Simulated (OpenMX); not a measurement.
```xyz
2
Lattice="-0.0048 0.0207 -3.2744 -3.3476 -3.3520 0.0159 -1.6386 1.6328 1.6245" Properties=species:S:1:pos:R:3 pbc="T T T"
Ta   -1.6762   -1.6657   -1.6293
Ta    0.0000    0.0000    0.0000
```

Space group P-1; changed on purpose from its base cell (cell strained at random at fixed volume); computed pressure about 2 GPa in this cell.

All numbers below come from OpenMX 3.8.5, Kohn-Sham DFT of a periodic cell, PBE, OpenMX 2013 PBE set.

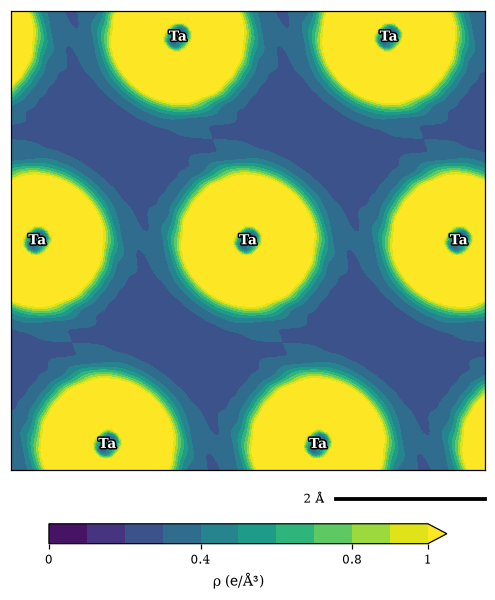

Ta. Valence charge density (pseudo) on the (110) plane of the standardised cell.

Core electrons are replaced by pseudopotentials, and the valence fields are smoothed inside the atomic spheres.

Q: Interpret the plot.

A:
- The section cuts through Ta sites.
- Ta–Ta (2.83 Å): ρ is about 0.32 e/Å³ halfway.
- Ta–Ta (2.89 Å): the density is about 0.3 e/Å³ at the midpoint.
- Between the atoms the lowest density in this plane is 0.23 e/Å³.

The OpenMX run behind this took 2 min of wall time on one thread of Arm Neoverse V1. The host was shared with other jobs.
